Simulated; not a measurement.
# Where Na_i (8-fold void) puts its levels in the gap of NaI (Fm-3m)

Aim: at which Fermi levels does Na_i (8-fold void) in NaI (Fm-3m) change its charge? The model is a cell of 54 host atoms with 1 Na put in.

Method: place-levels on PBEsol runs: charge-transition levels and formation energies with image-charge correction and potential alignment at the atomic sites; PAW set soft_1.

## 1. Set-up

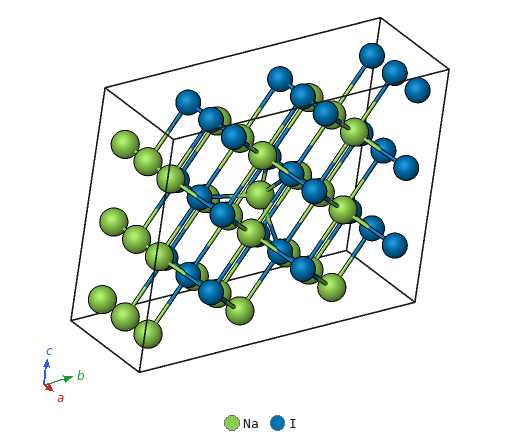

The starting structure, seen slightly off an axis (sodium green, iodine blue). Bonds to atoms that aren't drawn are left out.

The cell holds 55 atoms: 28 Na and 27 I. Cell: a = 13.582 Å, b = 13.582 Å, c = 13.582 Å, α = 60.0°, β = 60.0°, γ = 60.0°. It derives from NaI (space group Fm-3m). Nearest the centre at fractional (0.750, 0.083, 0.750): Na55 at 0.00 Å, I54 at 2.77 Å, Na41 at 2.77 Å, Na5 at 2.77 Å, I24 at 2.77 Å, I40 at 2.77 Å, Na37 at 2.77 Å, I42 at 2.77 Å.

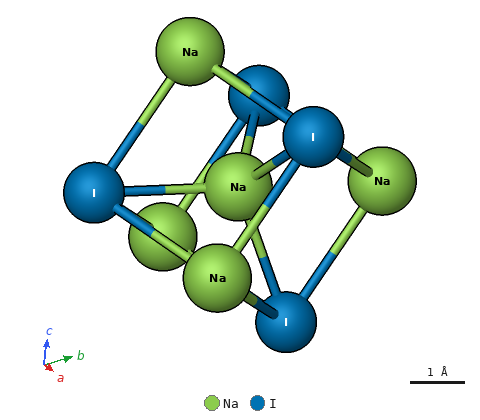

The atoms within 5 Å of the centre.

Structure file:

```xyz
55
Lattice="0.0000 9.6039 9.6039 9.6039 0.0000 9.6039 9.6039 9.6039 0.0000" Properties=species:S:1:pos:R:3 pbc="T T T"
Na    0.0000    0.0000    0.0000
I     3.2013    3.2013    3.2013
Na    3.2013    3.2013    0.0000
I     6.4026    6.4026    3.2013
Na    6.4026    6.4026    0.0000
I     9.6039    9.6039    3.2013
Na    3.2013    0.0000    3.2013
I     6.4026    3.2013    6.4026
Na    6.4026    3.2013    3.2013
I     9.6039    6.4026    6.4026
Na    9.6039    6.4026    3.2013
I    12.8052    9.6039    6.4026
Na    6.4026    0.0000    6.4026
I     9.6039    3.2013    9.6039
Na    9.6039    3.2013    6.4026
I    12.8052    6.4026    9.6039
Na   12.8052    6.4026    6.4026
I    16.0065    9.6039    9.6039
Na    0.0000    3.2013    3.2013
I     3.2013    6.4026    6.4026
Na    3.2013    6.4026    3.2013
I     6.4026    9.6039    6.4026
Na    6.4026    9.6039    3.2013
I     9.6039   12.8052    6.4026
Na    3.2013    3.2013    6.4026
I     6.4026    6.4026    9.6039
Na    6.4026    6.4026    6.4026
I     9.6039    9.6039    9.6039
Na    9.6039    9.6039    6.4026
I    12.8052   12.8052    9.6039
Na    6.4026    3.2013    9.6039
I     9.6039    6.4026   12.8052
Na    9.6039    6.4026    9.6039
I    12.8052    9.6039   12.8052
Na   12.8052    9.6039    9.6039
I    16.0065   12.8052   12.8052
Na    0.0000    6.4026    6.4026
I     3.2013    9.6039    9.6039
Na    3.2013    9.6039    6.4026
I     6.4026   12.8052    9.6039
Na    6.4026   12.8052    6.4026
I     9.6039   16.0065    9.6039
Na    3.2013    6.4026    9.6039
I     6.4026    9.6039   12.8052
Na    6.4026    9.6039    9.6039
I     9.6039   12.8052   12.8052
Na    9.6039   12.8052    9.6039
I    12.8052   16.0065   12.8052
Na    6.4026    6.4026   12.8052
I     9.6039    9.6039   16.0065
Na    9.6039    9.6039   12.8052
I    12.8052   12.8052   16.0065
Na   12.8052   12.8052   12.8052
I    16.0065   16.0065   16.0065
Na    8.0033   14.4059    8.0033
```

Known beforehand: the electronic dielectric constant, 3.48, and the static one, 7.34, from a response run on this crystal (DFPT, PBEsol) at that run's own cell.

The cell's shortest repeat is 13.6 Å.

## 2. What was run first

Levels follow from differences of total energies between charge states, each relaxed by itself.

Each atom starts 0.05 Å or so off its site in a random direction: a symmetric start keeps its symmetry, and would miss off-centre moves and Jahn–Teller distortions. Forces are taken at one point at (¼, ¼, ¼). The cell holds 1 electron more than the neutral one, with a uniform background that keeps it neutral on the whole.

The sampling was tested on the host first: at the k-points planned (1x1x1 shifted 0.25 0.25 0.25) its energy lies 0.013 eV an atom from the dense-mesh value, under the bound of 0.02 eV set for this test; that bounds the host's error, not the defect's.

One state's input; the others differ in charge, spin, start and seed, and in occupations where the table says so.

qm1.relax/input.yaml

```yaml
crystal:
  lattice:
    - [0.0, 3.20130261, 3.20130261]
    - [3.20130261, 0.0, 3.20130261]
    - [3.20130261, 3.20130261, 0.0]
  atoms:
    - { symbol: Na, position: [0.0, 0.0, 0.0] }
    - { symbol: I, position: [0.5, 0.5, 0.5] }
  supercell: [3, 3, 3]
  defects: [{ interstitial: { symbol: Na, position: [0.75, 0.083333, 0.75] } }]
total_charge: -1
basis:
  ecutwfc: 420
  xc_grid: 2
hamiltonian:
  xc: pbesol
  pseudopotentials: { kind: paw, paw: { folder: soft_1 }, xc_functional: pbe }
kpoints:
  mp_grid: { grid: [1, 1, 1], shift: [0.25, 0.25, 0.25] }
scf:
  occupations: { method: fixed }
  max_iter: 100
output:
  forces: true
  charged_corrections: { epsilon: 3.48, static_epsilon: 7.34 }
relax:
  f_tol: 0.02
  max_steps: 80
  random_displacement: { amplitude: 0.05, seed: 5499 }
checkpoint:
  write: "../qm1.relax.run"
  compress: false
  write_wavefunctions: true
  write_every: 100000
```

Started as:

```console
> dft run input.yaml --threads 4 --pin off --max-ram 15073MiB --backend cpu --events-out ev --progress --plain --runs-dir out
```

Defect states can disperse in a cell of this size, so the energy is taken again at a 2×2×2 shifted mesh, on the relaxed structure.

The run of this state that the levels use, under PBEsol:

qm1.point/input.yaml

```yaml
crystal:
  checkpoint: "../qm1.relax.run"
  host: checkpoint
total_charge: -1
basis:
  ecutwfc: 420
  xc_grid: 2
hamiltonian:
  xc: pbesol
  pseudopotentials: { kind: paw, paw: { folder: soft_1 }, xc_functional: pbe }
kpoints:
  mp_grid: { grid: [2, 2, 2], shift: [0.5, 0.5, 0.5] }
scf:
  occupations: { method: fermi_dirac, width: 0.01 }
  max_iter: 100
output:
  forces: true
  eigenvalues: true
  charged_corrections:
    epsilon: 3.48
    static_epsilon: 7.34
    defect_position: [0.75, 0.083333, 0.75]
  eigenstates: { localisation: true }
  populations: true
  band_densities: [{ bands: [v1, v1] }, { bands: [c1, c1] }]
  write_density: true
  write_potential: true
  volumetric_format: npy
  elf: true
checkpoint:
  read: "../qm1.relax.run"
  write: "../qm1.point.run"
  compress: false
  write_wavefunctions: false
  write_every: 100000
```

Relaxations under PBEsol at one point at (¼, ¼, ¼); times on 4 threads of Arm Neoverse V2, shared host:

```tsv
charge	moment (μB)	occupations	outcome	steps	largest displacement against the far atoms (Å)	time
−1	0	fixed	converged	4	0.42	2.1 min
0	1	fixed	converged	5	0.43	4.8 min
+1	0	fixed	converged	5	0.42	2.4 min
−1	2	fixed	converged	10	0.91	9.6 min
```

Single points under PBEsol at a 2×2×2 shifted mesh; times on 4 threads of Arm Neoverse V2, shared host:

```tsv
charge	moment (μB)	occupations	outcome	time
−1	0	fermi-dirac	converged	4 min
0	1	fermi-dirac	converged	11 min
+1	0	fermi-dirac	converged	3.7 min
−1	2	fermi-dirac	converged	8.3 min
```

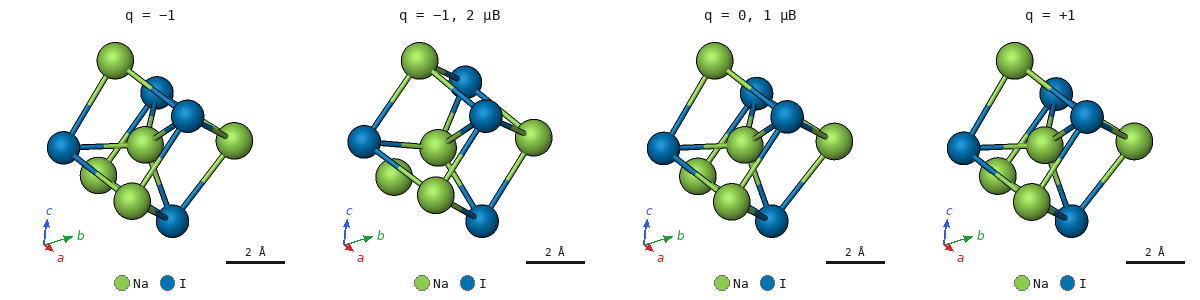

The structures near the centre after relaxation with PBEsol, by charge. Bonds to atoms that aren't drawn are left out.

Distances (Å) from Na55 to the nearest atoms after relaxation with PBEsol:

```tsv
charge	moment (μB)	1.	2.	3.	4.	5.	6.
−1	0	I 2.91	I 2.91	I 2.91	I 2.91	Na 3.18	Na 3.19
−1	2	I 2.96	I 2.96	I 2.96	Na 2.99	I 3.25	Na 3.33
0	1	I 2.89	I 2.89	I 2.89	I 2.89	Na 3.19	Na 3.19
+1	0	I 2.87	I 2.87	I 2.87	I 2.87	Na 3.18	Na 3.18
```

## 3. Levels against the band edges, PBEsol

A charged cell interacts with its images and the background, and its potential has another zero than the host's. place-levels removes the first by a point-charge model, screened by the static dielectric constant since the ions have relaxed around the charge, and the second by comparing potentials at atoms far from the defect.

The host is a run of the defect-free crystal in the same cutoffs, grids and k-points, so that basis and sampling errors cancel in part in the differences. The host is run in a cell of 2 atoms on a matching mesh. Its band edges are searched through the zone by a band path, so the gap is smaller than, or equal to, that on the mesh. Chemical potentials are energies per atom of Na (bcc), run with the same functional and cutoff.

levels.point.yaml

```yaml
host:
  run: host.point.run
states: [qm1.point.run, q0_M1.point.run, qp1.point.run, qm1_M2.point.run]
geometry_from:
  qm1.point.run: qm1.relax.run
  q0_M1.point.run: q0_M1.relax.run
  qp1.point.run: qp1.relax.run
  qm1_M2.point.run: qm1_M2.relax.run
chemical_potentials:
  Na:
    energy: -1475.868459
    dataset: <sha256 of the dataset>
epsilon: 3.48
static_epsilon: 7.34
vertical:
  - { from: qm1.point.run, to: qm1.point_neutral.run }
  - { from: qp1.point.run, to: qp1.point_neutral.run }
  - { from: qm1_M2.point.run, to: qm1_M2.point_neutral.run }
```

Started as:

```console
> dft place-levels levels.point.yaml -- --threads 4 --pin off --max-ram 15073MiB
```

Numbers of over 12 decimals in the logs are rounded to 6 here.

Log:

```text
[... repeated set-up lines and file paths are left out, and long positions are rounded to six places ...]
(+1/0) 3.617 eV above the valence edge (+3.940 eV without the band-filling correction), in the conduction band; not on the lower envelope
(0/-1) 3.613 eV above the valence edge (+4.313 eV without the band-filling correction), in the conduction band; not on the lower envelope
(+1/-1) 3.615 eV above the valence edge (+4.126 eV without the band-filling correction), in the conduction band: charges between them are lowest nowhere
formation energy of charge +1: -1.847 eV with the Fermi level at the valence edge
formation energy of charge 0: +1.770 eV with the Fermi level at the valence edge
formation energy of charge -1: +5.383 eV with the Fermi level at the valence edge
vertical -1 to 0: no energy, since no alignment is typed
  the change from vertical[0].from (qm1.point.run) to vertical[0].to (qm1.point_neutral.run): by its potential at epsilon 3.48 it stands at 0.745 0.078 0.744, with an rms radius of about 6.4 Å (3.7 3.7 3.7 Å across the planes of the cell's vectors); [...]
vertical +1 to 0: no energy, since no alignment is typed
  the change from vertical[1].from (qp1.point.run) to vertical[1].to (qp1.point_neutral.run): by its potential at epsilon 3.48 it stands at 0.763 0.095 0.762, with an rms radius of about 5.6 Å (3.2 3.2 3.2 Å across the planes of the cell's vectors); [...]
vertical -1 to 0: no energy, since no alignment is typed
  the change from vertical[2].from (qm1_M2.point.run) to vertical[2].to (qm1_M2.point_neutral.run): by its potential at epsilon 3.48 it stands at 0.736 0.068 0.736, with an rms radius of about 6.4 Å (3.7 3.7 3.7 Å across the planes of the cell's vectors); [...]
  edges by pbesol, gap 3.595 eV; the host is sampled to repeats of 27.16 Å
  the defect's cells are sampled to repeats of 27.16 Å, like sampling
  charge +1: -242072.0194 eV with its correction of +0.331 eV, at epsilon 7.34, aligned at sites: +0.0967 eV, mean over 22 atomic sites at or beyond 6.79 Å from the defect at [0.7500, 0.0833, 0.7500], with +0.000000 for the charge's moments and without [...]
  charge 0: +0.000 eV for its dipole among its images, +0.000 omitted
  charge -1: -242057.2417 eV with its correction of +0.041 eV, at epsilon 7.34, aligned at sites: +0.1931 eV, mean over 22 atomic sites at or beyond 6.79 Å from the defect at [0.7500, 0.0833, 0.7500], with +0.000000 for the charge's moments and without [...]
  charge -1: states[3] (qm1_M2.point.run) stands 0.231 eV higher, with a moment of 2.00 μB against 0.00
  of states[2] (qp1.point.run): it parts from the run at its places by a charge that spreads by about 3.2 Å along one vector (1.9 Å or more is wide), by its potential at epsilon 3.48, taken for that of held ions (one typed too small widens it), where the cell [...]
  of states[1] (q0_M1.point.run): a band-filling correction moves a carrier to the host's band edge, which changes its energy by -0.323 eV; its displacements don't fall off away from the defect: farther atoms stand 0.038 Å off the host's places. [...]
  of states[0] (qm1.point.run): how wide its charge is, is not read beside other atoms or cores, and a band state would take no correction. [...]
  of states[3] (qm1_M2.point.run): how wide its charge is, is not read beside other atoms or cores, and a band state would take no correction. [...]
  of vertical[0].from (qm1.point.run): its displacements don't fall off away from the defect: farther atoms stand 0.04 Å off the host's places. [...]
  of vertical[0].to (qm1.point_neutral.run): its displacements don't fall off away from the defect: farther atoms stand 0.04 Å off the host's places. [...]
  of vertical[1].from (qp1.point.run): its displacements don't fall off away from the defect: farther atoms stand 0.036 Å off the host's places. [...]
  of vertical[1].to (qp1.point_neutral.run): its displacements don't fall off away from the defect: farther atoms stand 0.036 Å off the host's places. [...]
  of vertical[2].from (qm1_M2.point.run): its displacements don't fall off away from the defect: farther atoms stand 0.062 Å off the host's places. [...]
  of vertical[2].to (qm1_M2.point_neutral.run): its displacements don't fall off away from the defect: farther atoms stand 0.062 Å off the host's places. [...]
```

Elapsed: 0.4 s, on 4 threads of Arm Neoverse V2, shared host.

Levels between the charges placed, in eV above the valence top:

```tsv
	gap (eV)	(+1/0)	(0/−1)
PBEsol	3.59	3.62	3.61
```

Corrections by state:

```tsv
charge	moment (μB)	image terms and alignment (eV)	band filling (eV)	ε used	over the lowest of its charge, as the program ranks them, band filling apart (eV)
+1	0.0	0.331	-	7.34	0.000
0	1.0	0.000	-0.323	-	0.000
−1	0.0	0.041	-1.022	7.34	0.000
−1	2.0	0.061	-	7.34	0.231
```

The charged structures listed were also run neutral, and place-levels reads from each pair, by the potential or the spins, how wide the charge is by which they differ; that can be the carrier of either run.

```tsv
charge	rms radius (Å)	spread where it is widest against the cell (Å)	wide from (Å)	reading
+1	5.6	3.24	1.92	wide
−1	6.4	3.68	1.92	wide
```

The neutral runs of these pairs need not share the spin of the lowest neutral state, and very wide values only mean spread over the cell.

From the program's caveats on the states, each cut to its opening words:

- charge +1: it parts from the run at its places by a charge that spreads by about 3.2 Å along one vector (1.9 Å or more is wide), by its potential at epsilon 3.48, taken [...]
- charge +1: its displacements don't fall off away from the defect: farther atoms stand 0.036 Å off the host's places
- charge 0 (1 μB): a band-filling correction moves a carrier to the host's band edge, which changes its energy by -0.323 eV
- charge 0 (1 μB): its displacements don't fall off away from the defect: farther atoms stand 0.038 Å off the host's places
- charge 0 (1 μB): its moments are held at its close (magnetization.spin_locking), by a field of 0.238 eV a Bohr magneton, and its energy and levels are of the state that this [...]
- charge −1, −1 (2 μB): how wide its charge is, is not read beside other atoms or cores, and a band state would take no correction
- charge −1: a band-filling correction moves a carrier to the host's band edge, which changes its energy by -1.022 eV
- charge −1: its displacements don't fall off away from the defect: farther atoms stand 0.04 Å off the host's places
- charge −1 (2 μB): its displacements don't fall off away from the defect: farther atoms stand 0.062 Å off the host's places
- charge −1 (2 μB): its moments are held at its close (magnetization.spin_locking), by a field of 0.312 eV a Bohr magneton, and its energy and levels are of the state that this [...]

Chemical potentials of the elements' reference phases, run alike. Formation energies (elemental references), with the Fermi level at the valence top and at the conduction bottom (gap 3.59 eV):

```tsv
charge	at valence top (eV)	at conduction bottom (eV)	correction included (eV)
+1	-1.85	1.75	0.33
0	1.77	1.77	-0.32
−1	5.38	1.79	-0.98
```

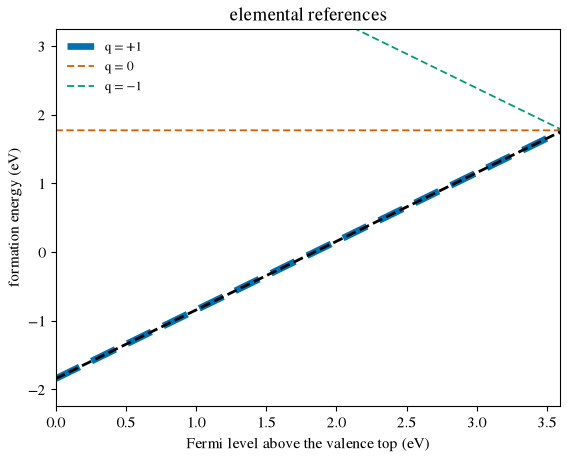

Formation energy against Fermi level; the thick line follows the lowest charge state.

The charge transition levels (eV, zero at the valence-band top of the host):

```tsv
	conduction bottom	valence top
Na_i (8-fold void)	3.59	0.00
```

```tsv
	level	energy (eV)
Na_i (8-fold void)	(+1/−1)	3.62
```

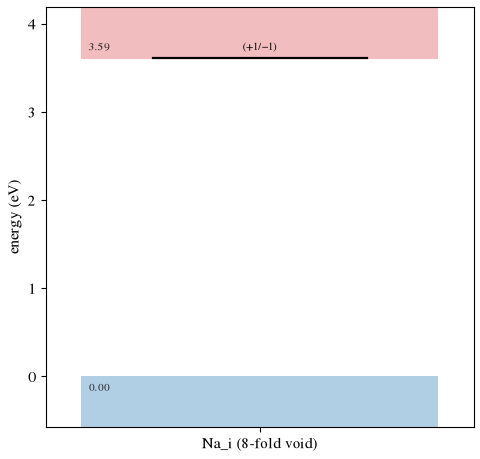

Charge transition levels. Shaded: valence and conduction bands.

## 4. Effect of the sampling

The relaxations' own energies give the levels at their sampling, for comparison.

levels.relax_mesh.yaml

```yaml
host:
  run: host.relax.run
states: [qm1.relax.run, q0_M1.relax.run, qp1.relax.run, qm1_M2.relax.run]
chemical_potentials:
  Na:
    energy: -1475.868459
    dataset: <sha256 of the dataset>
```

Started as:

```console
> dft place-levels levels.relax_mesh.yaml -- --threads 4 --pin off --max-ram 15073MiB
```

Log:

```text
(+1/0) 3.532 eV above the valence edge, 0.055 eV under the conduction edge
[...]
formation energy of charge +1: -1.832 eV with the Fermi level at the valence edge
formation energy of charge 0: +1.700 eV with the Fermi level at the valence edge
formation energy of charge -1: +5.321 eV with the Fermi level at the valence edge
  edges by pbesol, gap 3.588 eV; the host is sampled to repeats of 13.58 Å
[... the lines on each state left out ...]
```

It took 0.12 s on 4 threads.

Levels between neighbouring charges, in eV above the valence top:

```tsv
	gap (eV)	(+1/0)	(0/−1)
one point at (¼, ¼, ¼)	3.59	3.53	3.62
a 2×2×2 shifted mesh	3.59	3.62	3.61
```

Going from one point at (¼, ¼, ¼) to a 2×2×2 shifted mesh moves formation energies against the elements by up to 0.07 eV; band-filling terms, which differ between samplings, are in these energies.

## 5. Summary of results

```json
{"gap of the host": "3.59 eV (PBEsol)", "level (plus 1/0)": "3.62 eV above the valence top, past the conduction bottom, not a change between lowest states (3.94 eV above the valence top without the band-filling term)", "level (0/minus 1)": "3.61 eV above the valence top, past the conduction bottom, not a change between lowest states (4.31 eV above the valence top without the band-filling term)", "lowest of the charges placed, just above the valence top (0.02 eV)": "+1", "lowest of the charges placed, just below the conduction bottom (0.02 eV)": "+1", "lowest formation energy at mid-gap of the charges run, elemental references": "-0.05 eV"}
```

**Reading.** Of the charges placed (−1, 0 and +1), +1 is the lowest from 0.02 eV above the valence top to 0.02 eV below the conduction bottom, a gap of 3.59 eV. Charges above +1 were not placed, so these runs say nothing of levels that involve them. States placed: +1 at 0 μB; 0 at 1 μB; −1 at 0 μB and 2 μB. Other spin states or structures, where not listed, weren't placed. The program finds carriers beyond a band edge of the host and adds a band-filling term at charge −1 (-1.02 eV) and 0 (-0.32 eV); steps to such a charge show no bound level, and a defect level inside a band would be read the same way. Going from one point at (¼, ¼, ¼) to a 2×2×2 shifted mesh moves formation energies against the elements by up to 0.07 eV; band-filling terms, which differ between samplings, are in these energies. Keep in mind: PBEsol makes the gap too small and tends to spread out bound carriers; spin–orbit coupling, which can matter with heavy atoms, is left out.

[Logs are printed without paths, hosts, clocks, repeated set-up lines and the standing remarks that a program may print on its own settings, such as how far it seeks lower states.]

[Hosts, paths, dates, database ids (printed as entryN), source tags and the programs' standing remarks are cut or masked in the printed files.]

[Where a table of states has a column of steps, it counts the stored structures, which are thinned; the runs took as many ionic steps or more.]

[A defect's name tells the site on which it was built; relaxed atoms can leave that site.]

[For some hosts the program warned that the k-mesh of the response run may be too coarse for force constants and the static dielectric constant; such warnings are not shown here.]
